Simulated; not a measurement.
**Run report: B2H7N2, single-point calculation**

The run: single-point calculation of B2H7N2 (22 atoms in the cell). Method and program: DFT, PBE, plane waves, PAW, no spin polarisation.

The structure derives from a Materials Project entry. Figures and captions count atoms from 1; the log counts them from 0 in places.

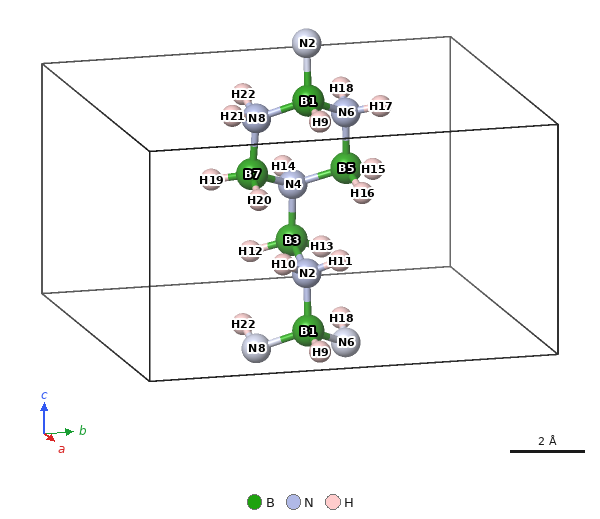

Figure 1. The input geometry (ball-and-stick view of the cell of the calculation, with the vacuum cut short, seen slightly off an axis; neighbours outside the cell are drawn fainter; atoms are numbered from 1 in the order of the input). An atom can appear more than once, as a periodic image.

The input:
```yaml
crystal:
  lattice:
    - [12.6, 0.0, 0.0]
    - [0.0, 13.8, 0.0]
    - [0.0, 0.0, 6.4484231893]
  atoms:
    - { symbol: B, position: [0.559731721, 0.5, 0.0004236561] }
    - { symbol: "N", position: [0.546474583, 0.5, 0.2440672537] }
    - { symbol: B, position: [0.4287740764, 0.5, 0.336288152] }
    - { symbol: "N", position: [0.4366775418, 0.5, 0.5816972047] }
    - { symbol: B, position: [0.4882268721, 0.596785661, 0.6624807759] }
    - { symbol: "N", position: [0.5024807262, 0.5917882317, 0.9105280591] }
    - { symbol: B, position: [0.4882268721, 0.403214339, 0.6624807759] }
    - { symbol: "N", position: [0.5024807262, 0.4082117683, 0.9105280591] }
    - { symbol: H, position: [0.652485144, 0.5, 0.9508105443] }
    - { symbol: H, position: [0.5853511937, 0.4417572937, 0.3081493219] }
    - { symbol: H, position: [0.5853511937, 0.5582427063, 0.3081493219] }
    - { symbol: H, position: [0.3832648535, 0.4267993731, 0.2768860432] }
    - { symbol: H, position: [0.3832648535, 0.5732006269, 0.2768860432] }
    - { symbol: H, position: [0.3584761968, 0.5, 0.6257462473] }
    - { symbol: H, position: [0.4318122085, 0.6660043887, 0.6230602777] }
    - { symbol: H, position: [0.5777234675, 0.6063333933, 0.5919120578] }
    - { symbol: H, position: [0.5453023461, 0.652149136, 0.9492978769] }
    - { symbol: H, position: [0.4309265037, 0.6009737915, 0.9849113919] }
    - { symbol: H, position: [0.4318122085, 0.3339956113, 0.6230602777] }
    - { symbol: H, position: [0.5777234675, 0.3936666067, 0.5919120578] }
    - { symbol: H, position: [0.5453023461, 0.347850864, 0.9492978769] }
    - { symbol: H, position: [0.4309265037, 0.3990262085, 0.9849113919] }
  symmetry: { detect: false }
basis:
  ecutwfc: 420
kpoints:
  mp_grid: { grid: [1, 1, 6] }
hamiltonian:
  xc: pbe
scf:
  occupations: { method: gaussian, width: 0.05 }
  initial_density: { chi_scale: 0.1 }
output:
  forces: true
  eigenvalues: true
  stress: true
```

Launched with:
```bash
dft run input.yaml --threads 4 --pin off --max-ram 11264MiB --backend cpu --events-out ev --progress --plain --runs-dir out
```

Log:
```
Engine: dft, aarch64-unknown-linux-gnu
Pseudopotentials: kind: paw
Pseudopotential: B, paw, valence charge 3, recommended cutoff 420 eV (normal), B.paw
Pseudopotential: N, paw, valence charge 5, recommended cutoff 420 eV (normal), N.paw
Pseudopotential: H, paw, valence charge 1, recommended cutoff 420 eV (normal), H.paw
Functional definition: PBE
  parameter kappa = 0.804
  parameter beta = 0.06672455060314922
  exchange = pbe_x(kappa = kappa, mu = beta*pi^2/3)
  correlation = pbe_c(beta = beta)
Crystal: 22 atoms, lattice volume = 1121.252 Å³
Basis set: ecut = 420 eV, 21837 PW (Γ), exchange–correlation on 180×192×90 points (8 copies of the dense FFT grid, shifted against one another)
Bands: 45, of which v1, the nominal top of the filled ones, is band 23 counted from 1 (22 counted from 0)
Symmetry: 1 space group operations
k-points: 4 of 6 (time reversal used)
Non-local potential: B, projectors of the file, l = 0: 2, l = 1: 2, l = 2: 1
Non-local potential: N, projectors of the file, l = 0: 2, l = 1: 2, l = 2: 1
Non-local potential: H, projectors of the file, l = 0: 2, l = 1: 1
PAW form: soft (Blöchl's): semilocal exchange-correlation on the pseudo side does not see the compensation charge
PAW one-centre angular grid: B, 110 points (default); XC on 64 Gauss nodes
PAW one-centre angular grid: N, 110 points (default); XC on 64 Gauss nodes
PAW one-centre angular grid: H, 110 points (default); XC on 64 Gauss nodes
Initial density: superposition of atomic densities (chi_scale 0.1, normalization cell, long waves kept (reshape's long-wave potential 0.14 eV rms))
Initial wavefunctions: pseudopotential atomic-orbital guess
Functional: x = pbe(κ = 0.804, μ = 0.2195149727645171), c = pbe(β = 0.06672455060314922)
SCF iter   1: F=—  HF=-2400.418073 eV  |F-HF|=—  |Δ(HF+E_count)|=         —  Δρ=4.53e-2  dr2=2.62e1  ethr=3.10e-3  ⟨swp⟩=8.0  Hψ=1079  notcnv=0  defer=9
preconditioner: auto → Resta (q_TF=auto, 1.602 Å⁻¹)  ε∞=1.2  [insulator: Δε(μ)=8.692 eV  Ē_g=15.396 eV  σ=0.050 eV  W_gap=1.00  n_scr=78 (ndim 8)  ℏωp=7.2 eV  f_vac=0.755  D(μ)=0.00/eV (n_scr^D=0)  ε∞_Penn≈1.2  vacuum switching on, ρ_ref=1.7e-2 e/Å³]
SCF iter   2: F=—  HF=-2391.353317 eV  |F-HF|=—  |Δ(HF+E_count)|=    9.06e0  Δρ=1.99e-2  dr2=3.03e0  ethr=3.10e-3  ⟨swp⟩=4.2  Hψ=425  notcnv=0  defer=70
SCF iter   3: F=—  HF=-2390.505955 eV  |F-HF|=—  |Δ(HF+E_count)|=   8.47e-1  Δρ=6.62e-3  dr2=4.72e-1  ethr=3.10e-3  ⟨swp⟩=2.5  Hψ=253  notcnv=0  defer=6
automatic band count: iteration 3 solves 29 bands in place of 45: the levels show a gap, and the empty bands left out lie too high to hold charge; the band table lists the bands solved (type scf.n_extra_bands for more)
SCF iter   4: F=—  HF=-2390.391582 eV  |F-HF|=—  |Δ(HF+E_count)|=   1.14e-1  Δρ=2.21e-3  dr2=2.67e-2  ethr=1.03e-3  ⟨swp⟩=3.2  Hψ=254  notcnv=0  defer=4
automatic band count: iteration 4 solves 28 bands in place of 29: the levels show a gap, and the empty bands left out lie too high to hold charge; the band table lists the bands solved (type scf.n_extra_bands for more)
SCF iter   5: F=—  HF=-2390.389113 eV  |F-HF|=—  |Δ(HF+E_count)|=   2.47e-3  Δρ=6.13e-4  dr2=2.13e-3  ethr=5.80e-5  ⟨swp⟩=2.0  Hψ=189  notcnv=0
automatic band count: iteration 5 solves 27 bands in place of 28: the levels show a gap, and the empty bands left out lie too high to hold charge; the band table lists the bands solved (type scf.n_extra_bands for more)
SCF iter   6: F=—  HF=-2390.389461 eV  |F-HF|=—  |Δ(HF+E_count)|=   3.49e-4  Δρ=1.74e-4  dr2=2.90e-4  ethr=4.64e-6  ⟨swp⟩=2.0  Hψ=195  notcnv=0
SCF iter   7: F=—  HF=-2390.389447 eV  |F-HF|=—  |Δ(HF+E_count)|=   1.44e-5  Δρ=5.13e-5  dr2=1.83e-5  ethr=6.30e-7  ⟨swp⟩=2.0  Hψ=200  notcnv=0
SCF iter   8: F=—  HF=-2390.389553 eV  |F-HF|=—  |Δ(HF+E_count)|=   1.06e-4  Δρ=1.31e-5  dr2=8.74e-7  ethr=3.99e-8  ⟨swp⟩=2.0  Hψ=188  notcnv=0
SCF iter   9: F=—  HF=-2390.389554 eV  |F-HF|=—  |Δ(HF+E_count)|=   8.47e-7  Δρ=3.51e-6  dr2=1.19e-7  ethr=2.17e-10  ⟨swp⟩=11.0  Hψ=649  notcnv=0
SCF iter  10: F=-2390.389554 eV  HF=-2390.389554 eV  |F-HF|=1.05e-9  |Δ(HF+E_count)|=   4.58e-9  Δρ=1.13e-6  dr2=1.00e-8  ethr=2.17e-10  ⟨swp⟩=5.8  Hψ=450  notcnv=0
SCF 1 converged in 10 iterations: F = -2390.389554 eV  dr2 = 1.00e-8
  greatest PAW one-centre occupation: 0.795 electrons in one spin orbital (limit 2), on the N atom at site 5 (counted from 0), in its partial waves of l = 0
```

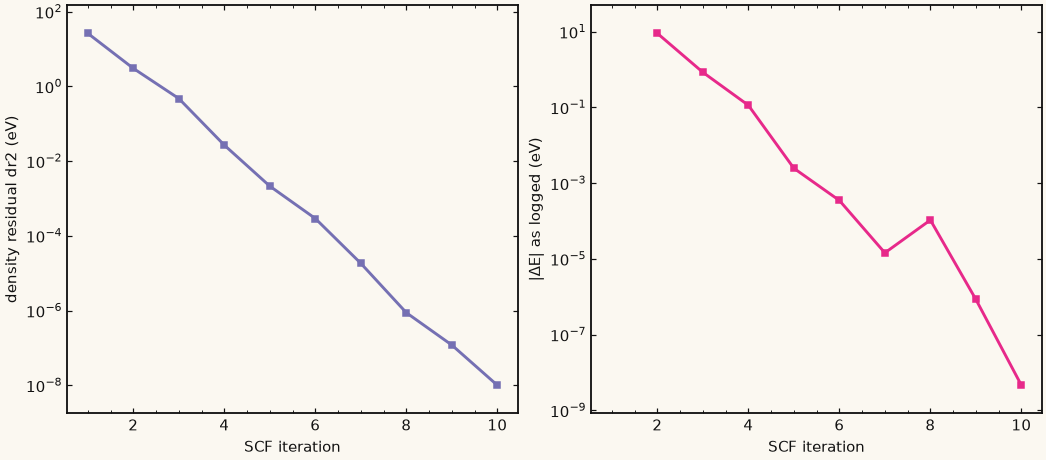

Figure 2. Convergence of the self-consistent field: density residual dr2 and size of the energy change against the SCF iteration. The residual falls at every step.

```
SCF converged after 10 iterations
Free energy (F): -2390.389554 eV
Harris-Foulkes:  -2390.389554 eV  (|F-HF|=1.05e-9)
Internal energy: -2390.389554 eV  (E = F + TS)
E sigma→0 (E₀):  -2390.389554 eV
Fermi energy:    -2.753082 eV
--- Per-component energies (eV) ---
  E_band       = -523.755329
  E_kinetic    = 925.089471
  E_local      = -9469.826474  (includes V_loc(G=0)·N_el)
  E_nonlocal   = 251.343986
  E_hartree    = 4244.569750
  E_xc         = -494.483024
  E_vxc        = -619.600517  (∫ρ·V_xc dr)
  E_paw        = -833.978918  (= ΣΔE_a)
  E_vpaw       = -99.882545  (= ΣTr[D̂ρ^β])
  E_aug_tail   = -0.018114  (compensation charges beyond the density's cutoff)
  E_ewald      = 2986.913769
  E_smearing   = -0.000000  (= −TS)
  E_closure    = 0.000000  (closes the sum)
  Σ components = -2390.389554   (vs F -2390.389554, Δ=0.00e0)
--- Forces (eV/Å), atoms counted from 1 ---
  atom   1  B     -0.00093680     0.00000134     0.00096222
  atom   2  N      0.00263932     0.00000074     0.00170637
  atom   3  B      0.00066947    -0.00000019    -0.00641452
  atom   4  N     -0.00883344    -0.00000006     0.00155619
  atom   5  B      0.00191565     0.00347958    -0.00064224
  atom   6  N      0.00273379     0.00817616    -0.00420539
  atom   7  B      0.00191563    -0.00348005    -0.00064355
  atom   8  N      0.00273427    -0.00817232    -0.00420940
  atom   9  H     -0.00084984     0.00000061     0.00089645
  atom  10  H     -0.00104920     0.00199055     0.00111092
  atom  11  H     -0.00104919    -0.00199056     0.00111111
  atom  12  H      0.00200199     0.00097132     0.00177378
  atom  13  H      0.00200191    -0.00097103     0.00177355
  atom  14  H      0.00193630    -0.00000007     0.00047923
  atom  15  H      0.00071423    -0.00170864     0.00067153
  atom  16  H      0.00074309     0.00130226     0.00126341
  atom  17  H     -0.00473058    -0.00277210    -0.00057122
  atom  18  H      0.00035981    -0.00013710     0.00103916
  atom  19  H      0.00071438     0.00170889     0.00067091
  atom  20  H      0.00074271    -0.00130218     0.00126290
  atom  21  H     -0.00472642     0.00276565    -0.00056897
  atom  22  H      0.00035280     0.00013591     0.00104258
  max |Σ_I F_I| component: 6.50e-5 eV/Å
--- Stress (GPa, compression-positive) ---
       -0.002320      -0.000000       0.000415
       -0.000000       0.002000      -0.000000
        0.000414      -0.000000       0.006689
  P = ⅓ Tr σ = 0.0021 GPa (0.021 kbar)
--- Band table (eV) ---
  k-point 0: bands = ["-22.5098", "-21.4104", "-21.3092", "-20.3592", "-12.9612", "-12.7704", "-12.1562", "-12.0204", "-11.9135", "-11.7245", "-11.7090", "-9.8204", "-9.6671", "-9.4247", "-8.7549", "-8.7304", "-7.2609", "-6.9014", "-6.6693", "-6.6503", "-5.8467", "-5.7385", "-5.5834", "-0.0028", "0.3003", "0.3180", "0.9032"]
  k-point 1: bands = ["-22.4874", "-21.4101", "-21.3797", "-20.3062", "-12.9604", "-12.7185", "-12.2833", "-12.2826", "-11.7437", "-11.5631", "-11.5567", "-10.2600", "-9.4121", "-9.3709", "-8.8068", "-8.7206", "-7.2677", "-6.8441", "-6.7300", "-6.6261", "-5.8157", "-5.7747", "-5.5664", "0.0316", "0.3564", "0.3782", "0.9728"]
  k-point 2: bands = ["-22.4366", "-21.5118", "-21.4095", "-20.2147", "-12.9345", "-12.7161", "-12.4922", "-12.3069", "-11.7220", "-11.3371", "-11.2635", "-10.7527", "-9.3762", "-9.2003", "-8.9215", "-8.7063", "-7.2675", "-6.8892", "-6.7353", "-6.5345", "-5.8517", "-5.7633", "-5.5270", "0.0758", "0.5162", "0.5355", "1.1001"]
  k-point 3: bands = ["-22.4072", "-21.5769", "-21.4092", "-20.1741", "-12.8949", "-12.7872", "-12.5655", "-12.2191", "-11.7152", "-11.2558", "-11.1368", "-10.9812", "-9.3478", "-9.1570", "-8.9902", "-8.7031", "-7.2613", "-6.9691", "-6.6861", "-6.4838", "-5.8926", "-5.7431", "-5.5033", "0.0756", "0.6483", "0.6661", "1.0523"]
```

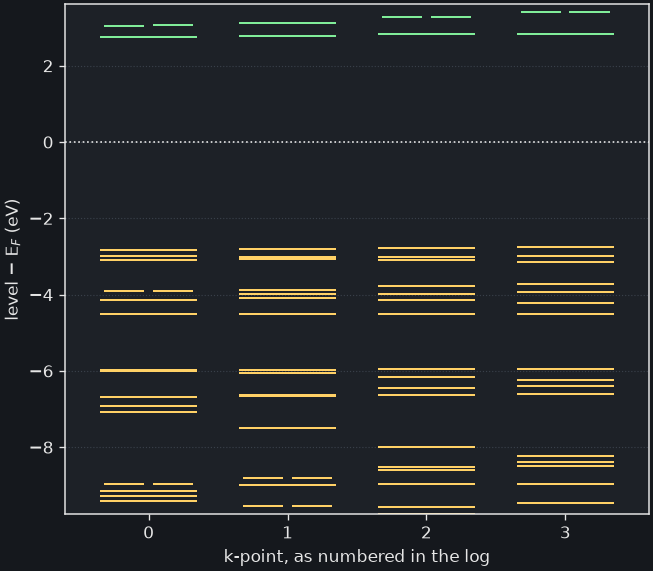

Figure 3. Kohn–Sham levels near the Fermi level (dotted) at the few k-points that the log prints; levels within 0.02 eV of each other stand side by side. Among these points the highest filled and lowest empty levels are 5.50 eV apart, which is the gap on the mesh.

Key numbers:

| quantity | value |
| --- | --- |
| outcome | converged |
| electrons treated | 46 |
| free energy | −2390.3896 eV |
| Fermi energy | −2.753 eV |
| gap on the k-point mesh | 5.50 eV |
| largest force (length of the vector) | 0.010 eV/Å |
| hardware | 4 threads of Arm Neoverse V1, 24 GiB of memory available, shared host |
| wall time | 9.8 s (CPU time 29 s) |
| peak memory | 1.3 GiB |

Settings chosen away from the usual ones: crystal.symmetry set to {"detect": false}; scf.initial_density.chi_scale set to 0.1.
